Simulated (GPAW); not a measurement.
System: SiO$_{2}$.

The calculation's input:

```
from ase import Atoms
from ase.dft.bandgap import bandgap
from ase.io import write
from ase.units import Bohr, GPa
from gpaw import GPAW, PW
from gpaw.elf import elf_from_dft_calculation

atoms = Atoms(['Si', 'Si', 'O', 'O', 'O', 'O'],
              cell=[[-2.4772904627, 2.4772904627, 3.6556712422],
                    [2.4772904627, -2.4772904627, 3.6556712422],
                    [2.4772904627, 2.4772904627, -3.6556712422]],
              scaled_positions=[[0.75, 0.25, 0.5],
                                [0.0, 0.0, 0.0],
                                [0.875, 0.02821387, 0.65321387],
                                [0.77821387, 0.125, 0.15321387],
                                [0.97178613, 0.625, 0.84678613],
                                [0.375, 0.22178613, 0.34678613]],
              pbc=True)

calc = GPAW(mode=PW(800),
            xc='PBE',
            kpts={'size': (8, 8, 8), 'gamma': True},
            occupations={'name': 'fermi-dirac', 'width': 0.05},
            nbands=30,
            convergence={'density': 1e-05, 'energy': 1e-05},
            maxiter=150,
            txt='gpaw.txt')
atoms.calc = calc
energy = atoms.get_potential_energy()
forces = atoms.get_forces()
stress = atoms.get_stress()
calc.write('gs.gpw')
write('result.traj', atoms)
print(f'Energy: {energy:.6f} eV')
print('Forces (eV/A):')
print(forces.round(4))
print('Stress (GPa):', (stress / GPa).round(3))
print('Fermi level:', round(calc.get_fermi_level(), 4), 'eV')
print(f'Gap: {bandgap(calc)[0]:.4f} eV, direct: {bandgap(calc, direct=True)[0]:.4f} eV')

# fields on the real-space grid
write('density.cube', atoms, data=calc.get_pseudo_density() * Bohr**3)
write('potential.cube', atoms, data=calc.get_electrostatic_potential())
write('elf.cube', atoms, data=elf_from_dft_calculation(calc).data)
```

Command:

```sh
OMP_NUM_THREADS=1 python run.py
```

Below, planes, directions and counts refer to the conventional cell (a = 4.95 Å, b = 4.95 Å, c = 7.31 Å, α = 90.00°, β = 90.00°, γ = 90.00°).

Space group I-42d; a structure from a database of computed crystals, not necessarily the ambient phase; not relaxed (largest force 0.5 eV/Å); computed pressure about 7 GPa in this cell.

All numbers below come from GPAW 26.7.0, Kohn-Sham DFT of a periodic cell, PBE, GPAW PAW data sets (gpaw-data 1.2.1).

Q: What can the converged valence pseudo-density and electron localisation function tell about the bonding?

A: Si–O (1.61 Å): ρ is about 1.3 e/Å³ halfway; the ELF peaks at about 0.85 between the atoms: a polar covalent bond.

Q: Does the calculation make it a metal, or give it a gap?

A: It is gapped, with a Kohn–Sham gap of 6.0 eV on the k-point mesh (the band edges may lie off the mesh, which would make the gap smaller).

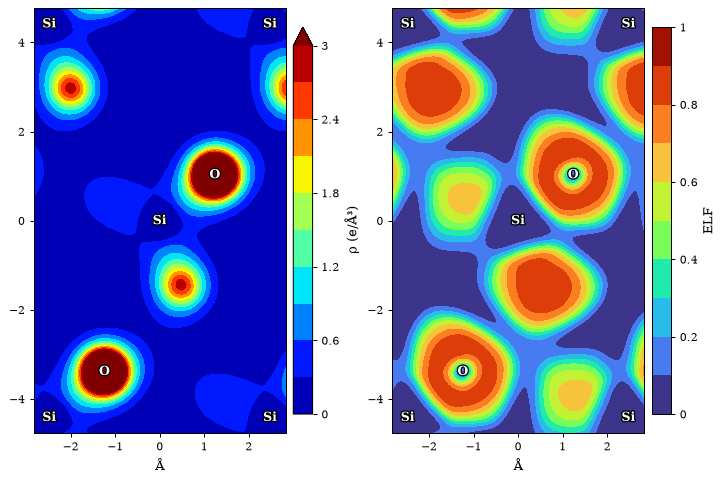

Computed valence pseudo-density and electron localisation function on the (101̄) plane of the conventional cell, in this order. Atoms just off the plane (O, 0.5 Å away) can leave unmarked features too.

The density is the valence pseudo-density of a PAW calculation; it isn't the true density close to the nuclei.

Timing: the PBE single point behind this (6 atoms in its input) took 4.4 min (wall time) on one thread of Arm Neoverse V1. The host was shared with other jobs, which can slow a run.
